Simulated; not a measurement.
# Single-point calculation, with input and output: C₂HFZn

C₂HFZn, SMILES C#[C][Zn][F], computed with RKS r2SCAN0-d4/def2-TZVPD.

Some settings of this run were made unusual or wrong on purpose. The geometry was changed on purpose from one at this level: PBE0-D4/def2-TZVP.

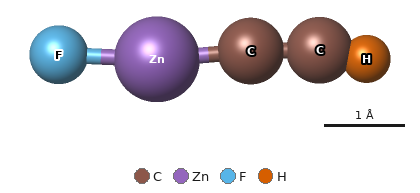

**Figure 1.** The structure (ball-and-stick view, seen at a tilt). Sticks mark near contacts.

### Input
```yaml
crystal:
  periodic: [false, false, false]
  atoms:
    - {symbol: C, position_ang: [0.700706, 0.610798, 0.622004]}
    - {symbol: C, position_ang: [0.146609, 0.149098, 0.151730]}
    - {symbol: Zn, position_ang: [-0.547246, -0.477022, -0.566799]}
    - {symbol: F, position_ang: [-1.401680, -1.047275, -1.244150]}
    - {symbol: H, position_ang: [1.168384, 0.872957, 0.889041]}
basis:
  gaussian: {orbitals: def2-TZVPD, final_grid: {core_spheres: 20, valence_spheres: 16, degree: 47}, nuclear_model: gaussian}
hamiltonian: {xc: {name: r2SCAN0}, dispersion: d4}
accuracy: high
output: {forces: true}
```

Run on 2 threads of Arm Neoverse V1, 23 GiB of memory available, shared host.

Launch command:
```bash
dft run in.yaml --threads 2 --pin off --events-out ev --progress --plain --max-ram 4352MiB
```

### Log
```
Functional definition: r2SCAN0
  name "r2SCAN0"
  cite "Bursch, Neugebauer, Ehlert & Grimme, J. Chem. Phys. 156, 134105 (2022) doi:10.1063/5.0086040"
  cite "Furness, Kaplan, Ning, Perdew & Sun, J. Phys. Chem. Lett. 11, 8208 (2020) doi:10.1021/acs.jpclett.0c02405"
  cite "Furness, Kaplan, Ning, Perdew & Sun, J. Phys. Chem. Lett. 11, 9248 (2020) doi:10.1021/acs.jpclett.0c03077"
  parent r2scan
  parameter a = 0.25
  parameter k0 = 0.174
  parameter k1 = 0.065
  parameter a1 = 4.9479
  exchange = (1 - a)*r2scan_x(k0 = k0, k1 = k1, a1 = a1) + a*exact_x
  correlation = r2scan_c
2478 factors; integrals over basis functions are off by at most 4.5e-9 eV
mean field evaluation 1: about -53145.8434 eV, gradient 1.5e2 eV
mean field evaluation 2: about -53090.0863 eV, gradient 2.5e2 eV
mean field evaluation 4: about -53172.3016 eV, gradient 2.5e1 eV
mean field evaluation 8: about -53173.4754 eV, gradient 1.6e0 eV
mean field evaluation 16: about -53173.4785 eV, gradient 1.5e-4 eV
mean field -53173.47853641 eV, -1954.0892939347 hartree, gradient 5.4e-8 eV, S^2 0.000000; 0 other end points of the search recorded, 1 dependent functions left out
the calculation of the forces begins
reference -53173.47853791 eV, -1954.0892939898 hartree; 26, 26 occupied and 147, 147 virtual orbitals, 2478 factors
Total energy: -53173.50241912 eV, -1954.0901716082 hartree
Atom 0 at     0.700706     0.610798     0.622004 Å, force     1.652570    17.672315    18.068327 eV/Å
Atom 1 at     0.146609     0.149098     0.151730 Å, force   -23.336290   -17.100791   -12.543270 eV/Å
Atom 2 at    -0.547246    -0.477022    -0.566799 Å, force     2.907169    -6.623148    -6.117977 eV/Å
Atom 3 at    -1.401680    -1.047275    -1.244150 Å, force   -47.628319   -32.458597   -38.625617 eV/Å
Atom 4 at     1.168384     0.872957     0.889041 Å, force    66.404870    38.510222    39.218537 eV/Å
Dipole moment:     0.190090     0.079943     0.074341 e Å
```

### Outcome

```csv
quantity,value
outcome,converged
total energy,−53173.5024 eV
mean-field energy,−53173.4785 eV
dispersion energy,−0.0239 eV
SCF solution under orbital rotations,stable
largest force (length of the vector),86.202 eV/Å
dipole moment,1.05 D
wall time,17 s (CPU time 31 s)
peak memory,0.74 GiB
```

### What went wrong

This input holds a deliberate fault: squeeze. The program still converged; that alone doesn't make its numbers results for the intended system.
